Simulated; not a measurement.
# Run report: TiO2, single-point calculation

System: TiO2 (12 atoms in the cell).
Method: DFT, PBE, plane waves, PAW, no spin polarisation.

The structure derives from a Materials Project entry. Figures and captions count atoms from 1; the log counts them from 0 in places.

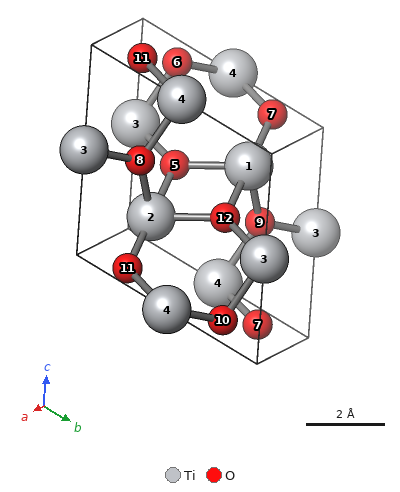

Figure 1. The input geometry (ball-and-stick view of the cell of the calculation, seen slightly off an axis; atoms are numbered from 1 in the order of the input).

## Results in brief

```json
{"quantity": "outcome", "value": "converged"}
{"quantity": "space group (tolerance 0.01 Å)", "value": "P4₂/mnm (136)"}
{"quantity": "electrons treated", "value": "96"}
{"quantity": "free energy", "value": "−14554.6089 eV"}
{"quantity": "Fermi energy", "value": "9.690 eV"}
{"quantity": "gap on the k-point mesh", "value": "1.86 eV"}
{"quantity": "pressure", "value": "0.01 GPa"}
{"quantity": "largest force (length of the vector)", "value": "0.001 eV/Å"}
{"quantity": "hardware", "value": "2 threads of AMD EPYC (Zen 3), 189 GiB of memory available, shared host"}
{"quantity": "wall time", "value": "12 s (CPU time 17 s)"}
{"quantity": "peak memory", "value": "0.49 GiB"}
```

Settings chosen away from the usual ones: kpoints.mp_grid.grid set to [4, 4, 4] (from [6, 6, 6]). These settings are looser than, or depart from, a standard set-up, so the numbers are not reference values for this system.

## The input
```yaml
crystal:
  lattice:
    - [-2.9637981456, 3.2834603796, 3.283463802]
    - [2.9637981456, -3.2834603796, 3.283463802]
    - [2.9637981456, 3.2834603796, -3.283463802]
  atoms:
    - { symbol: Ti, position: [0.5000883706, 0.7500883706, 0.75] }
    - { symbol: Ti, position: [0.4999116294, 0.2499116294, 0.25] }
    - { symbol: Ti, position: [0.0, 0.0, 0.5] }
    - { symbol: Ti, position: [0.0, 0.5, 0.0] }
    - { symbol: O, position: [0.3051314063, 0.3051253694, 0.4999939631] }
    - { symbol: O, position: [0.1948696251, 0.2500008593, 0.9448687658] }
    - { symbol: O, position: [0.3051314063, 0.8051374432, 6.0369e-06] }
    - { symbol: O, position: [0.8051320936, 0.2500008593, 0.5551312342] }
    - { symbol: O, position: [0.1948679064, 0.7499991407, 0.4448687658] }
    - { symbol: O, position: [0.8051303749, 0.7499991407, 0.0551312342] }
    - { symbol: O, position: [0.6948685937, 0.1948625568, 0.9999939631] }
    - { symbol: O, position: [0.6948685937, 0.6948746306, 0.5000060369] }
basis:
  ecutwfc: 420
kpoints:
  mp_grid: { grid: [4, 4, 4] }
hamiltonian:
  xc: pbe
scf:
  occupations: { method: gaussian, width: 0.02 }
output:
  forces: true
  eigenvalues: true
  stress: true
```

Launch command:
```bash
dft run input.yaml --threads 2 --pin off --max-ram 5120MiB --backend cpu --events-out ev --progress --plain --runs-dir out
```

## Output
```
Engine: dft, x86_64-unknown-linux-gnu
Pseudopotentials: kind: paw
Pseudopotential: Ti, paw, valence charge 12, recommended cutoff 420 eV (normal), Ti.paw
Pseudopotential: O, paw, valence charge 6, recommended cutoff 420 eV (normal), O.paw
Functional definition: PBE
  parameter kappa = 0.804
  parameter beta = 0.06672455060314922
  exchange = pbe_x(kappa = kappa, mu = beta*pi^2/3)
  correlation = pbe_c(beta = beta)
Crystal: 12 atoms, lattice volume = 127.812 Å³
Basis set: ecut = 420 eV, 2497 PW (Γ), exchange–correlation on 80×80×80 points (8 copies of the dense FFT grid, shifted against one another)
Bands: 60, of which v1, the nominal top of the filled ones, is band 48 counted from 1 (47 counted from 0)
Symmetry: 8 space group operations
Space group: Imma (ITA 74), of the structure as read, at distance tolerance 5.0e-5 Å
k-points: 18 of 64
Non-local potential: Ti, projectors of the file, l = 0: 3, l = 1: 2, l = 2: 3, l = 3: 1
Non-local potential: O, projectors of the file, l = 0: 2, l = 1: 2, l = 2: 1
PAW form: soft (Blöchl's): semilocal exchange-correlation on the pseudo side does not see the compensation charge
PAW one-centre angular grid: Ti, 590 points (default); XC on 64 Gauss nodes
PAW one-centre angular grid: O, 110 points (default); XC on 64 Gauss nodes
Initial density: superposition of atomic densities (neutral atoms: chi_scale 0, normalization atom), corrected by the library's trained network
Initial wavefunctions: pseudopotential atomic-orbital guess
Functional: x = pbe(κ = 0.804, μ = 0.2195149727645171), c = pbe(β = 0.06672455060314922)
SCF iter   1: F=—  HF=-14554.606759 eV  |F-HF|=—  |Δ(HF+E_count)|=         —  Δρ=2.25e-3  dr2=4.19e-3  ethr=1.77e-3  ⟨swp⟩=5.0  Hψ=4008  notcnv=0
preconditioner: auto → Resta (q_TF=auto, 2.601 Å⁻¹)  ε∞=9.0  [insulator: Δε(μ)=1.837 eV  Ē_g=9.288 eV  σ=0.020 eV  W_gap=1.00  n_scr=42 (ndim 8)  ℏωp=26.3 eV  f_vac=0.024  D(μ)=0.00/eV (n_scr^D=0)  ε∞_Penn≈9.0]
SCF iter   2: F=—  HF=-14554.608070 eV  |F-HF|=—  |Δ(HF+E_count)|=   1.31e-3  Δρ=1.39e-3  dr2=1.36e-3  ethr=4.36e-6  ⟨swp⟩=2.0  Hψ=1789  notcnv=0  defer=101
SCF iter   3: F=—  HF=-14554.608481 eV  |F-HF|=—  |Δ(HF+E_count)|=   4.11e-4  Δρ=6.75e-4  dr2=2.99e-4  ethr=1.42e-6  ⟨swp⟩=2.0  Hψ=1526  notcnv=0  defer=47
automatic band count: iteration 3 solves 57 bands in place of 60: the levels show a gap, and the empty bands left out lie too high to hold charge; the band table lists the bands solved (type scf.n_extra_bands for more)
SCF iter   4: F=—  HF=-14554.608817 eV  |F-HF|=—  |Δ(HF+E_count)|=   3.36e-4  Δρ=2.69e-4  dr2=5.86e-5  ethr=3.12e-7  ⟨swp⟩=2.7  Hψ=1702  notcnv=0  defer=47
SCF iter   5: F=—  HF=-14554.608872 eV  |F-HF|=—  |Δ(HF+E_count)|=   5.52e-5  Δρ=6.02e-5  dr2=4.36e-6  ethr=6.11e-8  ⟨swp⟩=2.0  Hψ=1396  notcnv=0  defer=47
SCF iter   6: F=—  HF=-14554.608874 eV  |F-HF|=—  |Δ(HF+E_count)|=   2.33e-6  Δρ=9.26e-6  dr2=1.86e-7  ethr=4.54e-9  ⟨swp⟩=2.0  Hψ=1438  notcnv=0  defer=47
SCF iter   7: F=-14554.608875 eV  HF=-14554.608875 eV  |F-HF|=2.63e-8  |Δ(HF+E_count)|=   1.03e-7  Δρ=5.90e-6  dr2=4.95e-8  ethr=1.04e-10  ⟨swp⟩=7.3  Hψ=3843  notcnv=0
SCF 1 converged in 7 iterations: F = -14554.608875 eV  dr2 = 4.95e-8
  greatest PAW one-centre occupation: 0.999 electrons in one spin orbital (limit 2), on the Ti atom at site 3 (counted from 0), in its partial waves of l = 0
```

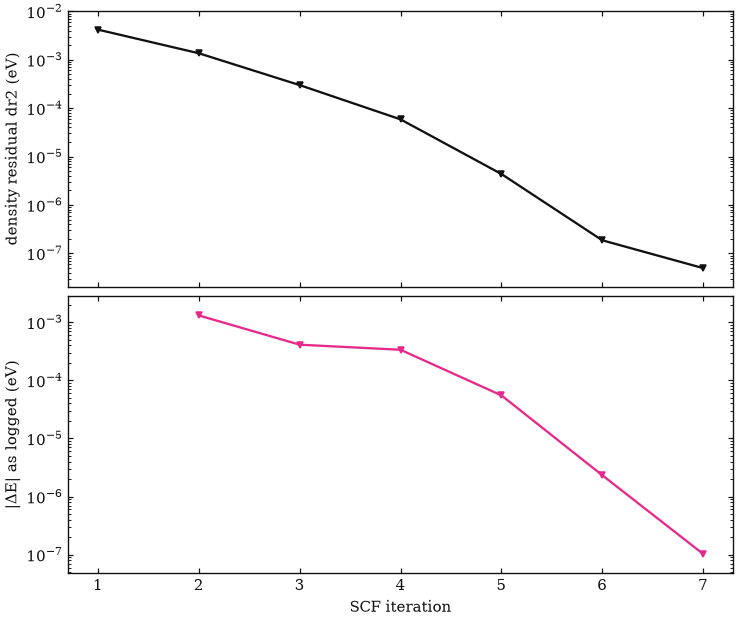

Figure 2. Convergence of the self-consistent field: density residual dr2 and size of the energy change against the SCF iteration. The residual falls at every step.

```
SCF converged after 7 iterations
Free energy (F): -14554.608875 eV
Harris-Foulkes:  -14554.608875 eV  (|F-HF|=2.63e-8)
Internal energy: -14554.608875 eV  (E = F + TS)
E sigma→0 (E₀):  -14554.608875 eV
Fermi energy:    9.689873 eV
--- Per-component energies (eV) ---
  E_band       = -813.834104
  E_kinetic    = 2488.070755
  E_local      = -6261.192084  (includes V_loc(G=0)·N_el)
  E_nonlocal   = 392.515001
  E_hartree    = 2381.525329
  E_xc         = -984.198981
  E_vxc        = -1246.342770  (∫ρ·V_xc dr)
  E_paw        = -5442.902840  (= ΣΔE_a)
  E_vpaw       = -949.953405  (= ΣTr[D̂ρ^β])
  E_aug_tail   = 0.020486  (compensation charges beyond the density's cutoff)
  E_ewald      = -7128.446541
  E_smearing   = -0.000000  (= −TS)
  E_closure    = 0.000000  (closes the sum)
  Σ components = -14554.608875   (vs F -14554.608875, Δ=0.00e0)
--- Forces (eV/Å), atoms counted from 1 ---
  atom   1  Ti     0.00000000     0.00000000    -0.00033233
  atom   2  Ti     0.00000000     0.00000000     0.00033233
  atom   3  Ti     0.00000000     0.00000000     0.00000000
  atom   4  Ti     0.00000000     0.00000000    -0.00000000
  atom   5  O      0.00004091     0.00000000     0.00087358
  atom   6  O      0.00000000    -0.00085673     0.00001986
  atom   7  O     -0.00004091     0.00000000     0.00087358
  atom   8  O      0.00000000     0.00085673     0.00001986
  atom   9  O      0.00000000    -0.00085673    -0.00001986
  atom  10  O      0.00000000     0.00085673    -0.00001986
  atom  11  O      0.00004091    -0.00000000    -0.00087358
  atom  12  O     -0.00004091    -0.00000000    -0.00087358
  max |Σ_I F_I| component: 1.73e-18 eV/Å
--- Stress (GPa, compression-positive) ---
       -0.004348       0.000000       0.000000
        0.000000       0.010005       0.000000
        0.000000       0.000000       0.010691
  P = ⅓ Tr σ = 0.0054 GPa (0.054 kbar)
--- Band table (eV; the first three rows and the last of 18) ---
  k-point 0: bands = ["-48.1395", "-48.1247", "-48.0929", "-48.0928", "-24.6628", "-24.6626", "-24.4371", "-24.4371", "-24.3028", "-24.3027", "-24.2890", "-24.2889", "-24.2860", "-24.2860", "-24.2445", "-24.2141", "-9.3145", "-8.1849", "-8.0717", "-8.0716", "-7.7867", "-7.7866", "-7.4974", "-7.4973", "3.1216", "3.5567", "4.0264", "4.2014", "4.2014", "4.3029", "4.3029", "5.0553", "5.0554", "5.3269", "5.3270", "6.0549", "6.0550", "6.2569", "6.2569", "6.8790", "7.5529", "7.5529", "8.0944", "8.0944", "8.0997", "8.3337", "8.3337", "8.7604", "10.6193", "10.9041", "11.1726", "11.2483", "11.2484", "11.3155", "11.3156", "11.9294", "11.9295"]
  k-point 1: bands = ["-48.1322", "-48.1206", "-48.0990", "-48.0982", "-24.6058", "-24.6018", "-24.4222", "-24.4035", "-24.3358", "-24.3249", "-24.3137", "-24.3004", "-24.2820", "-24.2809", "-24.2769", "-24.2755", "-9.0634", "-8.1574", "-8.1016", "-7.9921", "-7.9351", "-7.7691", "-7.6721", "-7.5867", "3.4611", "3.8920", "4.0787", "4.2290", "4.3183", "4.3574", "4.5364", "4.9097", "4.9462", "5.2175", "5.5578", "6.1643", "6.3145", "6.3545", "6.5621", "6.5806", "7.1172", "7.1676", "7.3611", "7.7545", "7.8790", "7.9345", "8.0298", "8.5562", "10.9791", "11.0715", "11.1267", "11.3235", "11.5718", "11.5733", "11.5865", "11.7554", "11.8424"]
  k-point 2: bands = ["-48.1152", "-48.1152", "-48.1099", "-48.1099", "-24.4635", "-24.4635", "-24.4505", "-24.4505", "-24.3833", "-24.3833", "-24.3384", "-24.3384", "-24.3062", "-24.3062", "-24.2747", "-24.2747", "-8.5041", "-8.5041", "-8.0006", "-8.0006", "-7.8737", "-7.8737", "-7.7943", "-7.7943", "3.9728", "3.9728", "4.3369", "4.3369", "4.5552", "4.5552", "4.7429", "4.7429", "5.2644", "5.2644", "5.7372", "5.7372", "5.9926", "5.9926", "6.4798", "6.4798", "7.0271", "7.0271", "7.2001", "7.2001", "7.5666", "7.5666", "8.1472", "8.1472", "11.0230", "11.0230", "11.3846", "11.3846", "11.6848", "11.6848", "12.0156", "12.0156", "12.0200"]
  k-point 17: bands = ["-48.1321", "-48.1320", "-48.0930", "-48.0929", "-24.6635", "-24.6633", "-24.4479", "-24.4479", "-24.3010", "-24.3008", "-24.2877", "-24.2876", "-24.2792", "-24.2792", "-24.2292", "-24.2291", "-8.6749", "-8.6748", "-7.9873", "-7.9872", "-7.8923", "-7.8922", "-7.6172", "-7.6171", "3.3563", "3.3564", "4.4014", "4.4014", "4.9916", "4.9916", "5.1723", "5.1724", "5.2208", "5.2208", "5.9920", "5.9920", "6.0274", "6.0274", "6.5367", "6.5367", "6.6497", "6.6498", "7.3630", "7.3630", "7.5220", "7.5220", "7.7277", "7.7277", "10.6521", "10.6522", "11.2673", "11.2674", "11.6615", "11.6616", "11.9241", "11.9242", "12.3592"]
```
